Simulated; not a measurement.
Run report: Tl, single-point calculation

- system: Tl (4 atoms in the cell)
- method: DFT PBE+D3(BJ), scalar-relativistic, plane waves, PAW, no spin polarisation

The structure derives from a Materials Project entry. Figures and captions count atoms from 1; the log counts them from 0 in places.

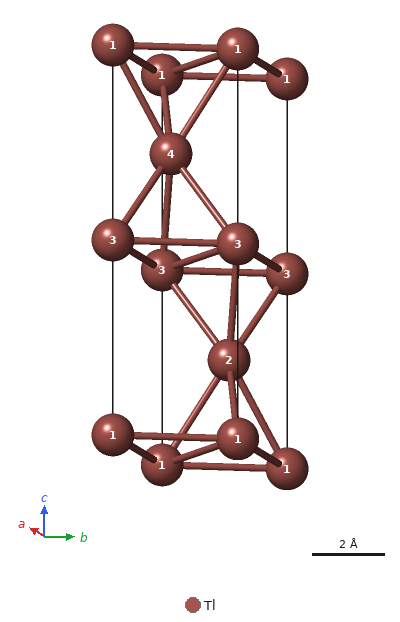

The structure as given in the input (ball-and-stick view of the cell of the calculation, seen at an oblique angle; atoms are numbered from 1 in the order of the input). Near neighbours in the crystal (not all of them lie inside the picture): Tl has 12 Tl at 3.47 to 3.51 Å.

### Input file
```yaml
crystal:
  lattice:
    - [3.5086375776, 0.0, 0.0]
    - [-1.7543187888, 3.0385692748, 0.0]
    - [0.0, 0.0, 11.26560463]
  atoms:
    - { symbol: Tl, position: [0.0, 0.0, 0.0] }
    - { symbol: Tl, position: [0.33333333, 0.66666667, 0.25] }
    - { symbol: Tl, position: [0.0, 0.0, 0.5] }
    - { symbol: Tl, position: [0.66666667, 0.33333333, 0.75] }
basis:
  ecutwfc: 420
kpoints:
  mp_grid: { grid: [6, 6, 2] }
hamiltonian:
  xc: pbe
  dispersion: d3bj
scf:
  occupations: { method: gaussian, width: 0.1 }
output:
  forces: true
  stress: true
  eigenvalues: true
```

Machine: 1 thread of Arm Neoverse V2, 24 GiB of memory available, shared host.

Launch command:
```bash
dft run input.yaml --threads 1 --pin off --max-ram 2560MiB --backend cpu --events-out ev --progress --plain --runs-dir out
```

### The program's output
```
Engine: dft, aarch64-unknown-linux-gnu
Pseudopotentials: kind: paw
Pseudopotential: Tl, paw, valence charge 13, recommended cutoff 420 eV (normal), Tl.paw
Functional definition: PBE
  parameter kappa = 0.804
  parameter beta = 0.06672455060314922
  exchange = pbe_x(kappa = kappa, mu = beta*pi^2/3)
  correlation = pbe_c(beta = beta)
Crystal: 4 atoms, lattice volume = 120.105 Å³
Basis set: ecut = 420 eV, 2359 PW (Γ), exchange–correlation on 48×48×160 points (8 copies of the dense FFT grid, shifted against one another)
Bands: 32, of which v1, the nominal top of the filled ones, is band 26 counted from 1 (25 counted from 0)
Symmetry: 24 space group operations
Space group: P63/mmc (ITA 194), of the structure as read, at distance tolerance 4.9e-5 Å
k-points: 14 of 72
Non-local potential: Tl, projectors of the file, l = 0: 2, l = 1: 2, l = 2: 2, l = 3: 1
PAW form: soft (Blöchl's): semilocal exchange-correlation on the pseudo side does not see the compensation charge
PAW one-centre angular grid: Tl, 590 points (default); XC on 64 Gauss nodes
Initial density: superposition of atomic densities (neutral atoms: chi_scale 0, normalization atom), corrected by the library's trained network
Initial wavefunctions: pseudopotential atomic-orbital guess
Functional: x = pbe(κ = 0.804, μ = 0.2195149727645171), c = pbe(β = 0.06672455060314922)
SCF iter   1: F=—  HF=-45777.785702 eV  |F-HF|=—  |Δ(HF+E_count)|=         —  Δρ=1.05e-3  dr2=3.27e-3  ethr=1.77e-3  ⟨swp⟩=5.9  Hψ=1891  notcnv=0
preconditioner: auto → Resta (q_TF=auto, 2.373 Å⁻¹)  ε∞=4.6  [insulator: Δε(μ)=0.123 eV  Ē_g=12.834 eV  σ=0.100 eV  W_gap=0.61  n_scr=38 (ndim 8)  ℏωp=24.4 eV  f_vac=0.000  D(μ)=3.26/eV (n_scr^D=24)  ε∞_Penn≈4.6]
SCF iter   2: F=—  HF=-45777.781028 eV  |F-HF|=—  |Δ(HF+E_count)|=   4.67e-3  Δρ=6.32e-4  dr2=7.84e-4  ethr=6.29e-6  ⟨swp⟩=2.0  Hψ=784  notcnv=0
SCF iter   3: F=—  HF=-45777.780966 eV  |F-HF|=—  |Δ(HF+E_count)|=   6.15e-5  Δρ=1.28e-4  dr2=2.41e-5  ethr=1.51e-6  ⟨swp⟩=2.0  Hψ=485  notcnv=0
SCF iter   4: F=—  HF=-45777.780955 eV  |F-HF|=—  |Δ(HF+E_count)|=   1.12e-5  Δρ=4.45e-5  dr2=2.65e-6  ethr=4.64e-8  ⟨swp⟩=2.0  Hψ=765  notcnv=0
iter 5 did not close the SCF: its close was put off for the readings that it lacked (scf_convergence_deferred on its scf_iter line)
SCF iter   5: F=-45777.780957 eV  HF=-45777.780957 eV  |F-HF|=4.14e-9  |Δ(HF+E_count)|=   1.59e-6  Δρ=8.10e-6  dr2=8.06e-8  ethr=5.10e-9  ⟨swp⟩=2.4  Hψ=746  notcnv=0
SCF iter   6: F=-45777.780957 eV  HF=-45777.780957 eV  |F-HF|=3.89e-9  |Δ(HF+E_count)|=   2.75e-8  Δρ=2.36e-6  dr2=8.76e-9  ethr=1.55e-10  ⟨swp⟩=4.3  Hψ=1712  notcnv=0
SCF 1 converged in 6 iterations: F = -45777.780957 eV  dr2 = 8.76e-9
  greatest PAW one-centre occupation: 0.963 electrons in one spin orbital (limit 2), on the Tl atom at site 2 (counted from 0), in its partial waves of l = 2
```

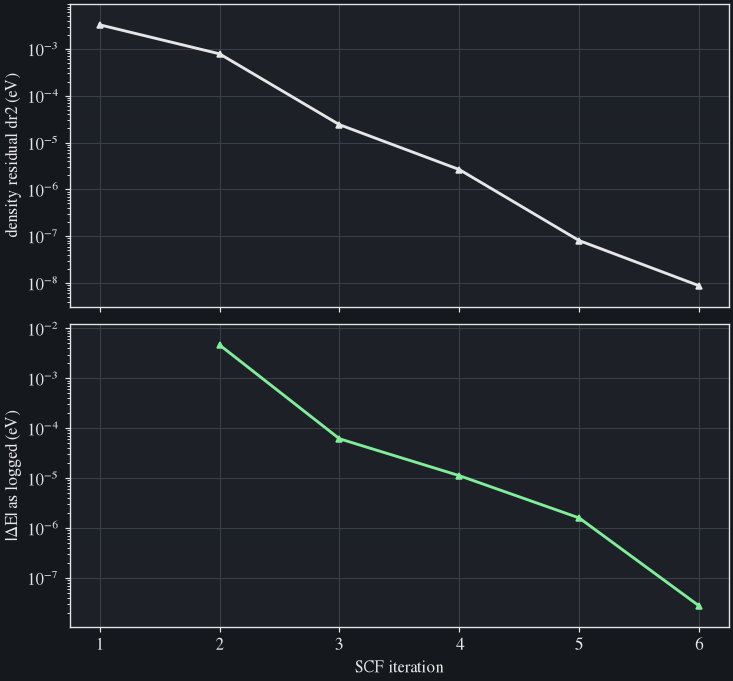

Convergence of the self-consistent field: density residual dr2 and size of the energy change against the SCF iteration. The residual falls at every step.

```
SCF converged after 6 iterations
Free energy (F): -45777.780957 eV
Harris-Foulkes:  -45777.780957 eV  (|F-HF|=3.89e-9)
Internal energy: -45777.764326 eV  (E = F + TS)
E sigma→0 (E₀):  -45777.772642 eV
Entropy (-TS):   -0.016630 eV (-4.158 meV/atom)
Fermi energy:    9.749438 eV
--- Per-component energies (eV) ---
  E_band       = -0.957679
  E_kinetic    = 1333.978722
  E_local      = -3610.218955  (includes V_loc(G=0)·N_el)
  E_nonlocal   = 1268.596998
  E_hartree    = 1332.961865
  E_xc         = -922.366827
  E_vxc        = -567.842396  (∫ρ·V_xc dr)
  E_paw        = -40656.897824  (= ΣΔE_a)
  E_vpaw       = -1091.394214  (= ΣTr[D̂ρ^β])
  E_aug_tail   = 0.000135  (compensation charges beyond the density's cutoff)
  E_ewald      = -4522.514494
  E_disp       = -1.303947  (pairwise vdW)
  E_smearing   = -0.016630  (= −TS)
  E_closure    = 0.000000  (closes the sum)
  Σ components = -45777.780957   (vs F -45777.780957, Δ=0.00e0)
--- Forces (eV/Å), atoms counted from 1 ---
  atom   1  Tl     0.00000000     0.00000000     0.00000000
  atom   2  Tl     0.00000000    -0.00000000     0.00000000
  atom   3  Tl     0.00000000     0.00000000     0.00000000
  atom   4  Tl     0.00000000     0.00000000     0.00000000
  max |Σ_I F_I| component: 2.31e-18 eV/Å
--- Stress (GPa, compression-positive) ---
       -1.386946       0.000000       0.000000
        0.000000      -1.386946       0.000000
        0.000000       0.000000       0.509497
  P = ⅓ Tr σ = -0.7548 GPa (-7.548 kbar)
--- Band table (eV; the first three rows and the last of 14) ---
  k-point 0: bands = ["-1.9930", "-1.8960", "-1.8663", "-1.8434", "-1.8434", "-1.8136", "-1.8136", "-1.8097", "-1.7746", "-1.7746", "-1.7463", "-1.7463", "-1.6430", "-1.6430", "-1.5249", "-1.5249", "-1.4945", "-1.4945", "-1.3695", "-1.3695", "0.0140", "1.3538", "1.3809", "4.5630", "7.0686", "12.8561", "12.8719", "17.4303", "17.4303", "18.3507", "18.3507", "18.3729"]
  k-point 1: bands = ["-1.9591", "-1.9591", "-1.8220", "-1.8220", "-1.8147", "-1.8147", "-1.8147", "-1.8147", "-1.7831", "-1.7831", "-1.7831", "-1.7831", "-1.5929", "-1.5929", "-1.5929", "-1.5929", "-1.4141", "-1.4141", "-1.4141", "-1.4141", "0.3443", "0.3443", "3.0438", "3.0438", "9.2434", "9.2434", "16.9775", "16.9775", "17.6912", "17.6912", "17.6912", "17.6912"]
  k-point 2: bands = ["-1.9551", "-1.8974", "-1.8930", "-1.8324", "-1.8201", "-1.7987", "-1.7832", "-1.7538", "-1.7268", "-1.7219", "-1.6884", "-1.6884", "-1.6642", "-1.6476", "-1.5406", "-1.5390", "-1.5187", "-1.4917", "-1.4667", "-1.3597", "0.5229", "1.8629", "1.8918", "4.8943", "7.6956", "12.9296", "13.0110", "13.8183", "15.1115", "15.1224", "15.8635", "16.9069"]
  k-point 13: bands = ["-1.9930", "-1.9930", "-1.8794", "-1.8794", "-1.7543", "-1.7543", "-1.7466", "-1.7466", "-1.6696", "-1.6696", "-1.6429", "-1.6429", "-1.5642", "-1.5642", "-1.5344", "-1.5344", "-1.4036", "-1.4036", "-1.3622", "-1.3622", "5.3206", "5.3206", "5.3588", "5.3588", "8.6769", "8.6769", "9.8216", "9.8216", "10.6082", "10.6082", "10.7931", "10.7931"]
```

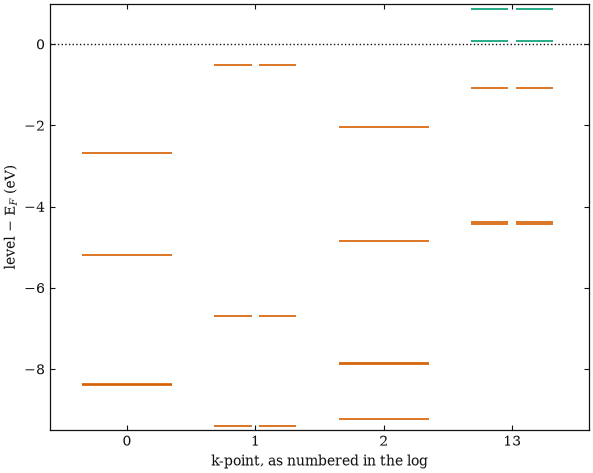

Kohn–Sham levels near the Fermi level (dotted) at the few k-points that the log prints; levels within 0.02 eV of each other stand side by side. The system is metallic on the full mesh.

### Key numbers

- outcome: converged
- space group (tolerance 0.01 Å): P6₃/mmc (194)
- electrons treated: 52
- free energy: −45777.7810 eV
- Fermi energy: 9.749 eV
- gap on the k-point mesh: none (metallic)
- pressure: −0.75 GPa
- largest force (length of the vector): under 0.001 eV/Å
- wall time: 2.4 s
- peak memory: 0.34 GiB

### Remarks

Spin–orbit coupling is left out, which matters for Tl.
